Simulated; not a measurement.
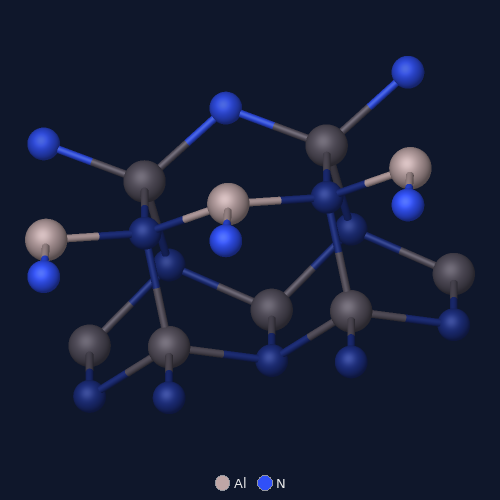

The system is CO on an AlN(100) slab cut from the P6_3mc phase, its upper half relaxed before the scan (16 atoms of substrate and one adsorbate in a 2 × 1 cell); the picture shows it without the atoms that are moved over the map. CO (O end down) is moved over the surface cell at a fixed height above a rigid substrate; the origin of the map has the adsorbate above N15; the height is held at 2.90 Å. Places are given modulo a cell vector. The map is drawn in real space over the plane of the surface. The scan uses a 4 × 4 grid; 12 points were computed and 4 follow by symmetry. Places are given in fractions of the 1 × 1 surface cell. Energies: meV, counted from the lowest grid point. At a fixed height the lowest place need not be the adsorption site. All numbers below come from DFT PBE+D3(BJ), scalar-relativistic, plane waves, PAW. Settings: cutoff 420 eV, k-mesh 5×6×1, gaussian smearing 0.05 eV, no spin polarisation.

Range: position of O17 along the first surface vector from 0.00 to 0.75; position of O17 along the second surface vector from 0.00 to 0.75.

Question: What landscape does the calculation give?

Answer: The lowest grid point is at (0/4, 2/4) of the cell vectors. The highest grid point, the top site over a surface N atom, (0/4, 0/4) of the cell vectors, lies 155 meV above the lowest.

```
second ↓, first →  0/4  1/4  2/4  3/4
              3/4   72   62   52   62
              2/4    0    6   11    6
              1/4   66   52   40   52
              0/4  155  123   92  123
```

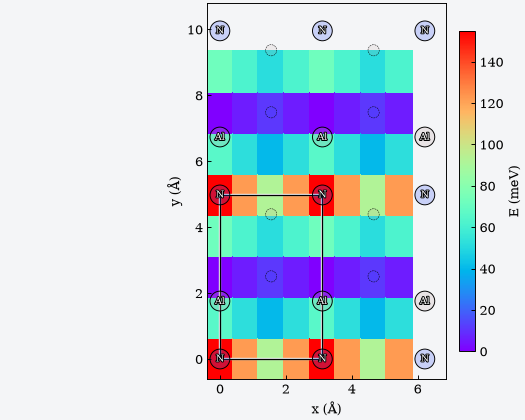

The picture shows one coloured cell a grid point, labelled circles for the atoms of the top layer and small ones for the second layer, the outline of one cell of the 2 × 2 shown.

The whole map (12 points run) took 14 min on 1 thread of Arm Neoverse V2, with other jobs on the host.

PAW datasets: the set soft_1.
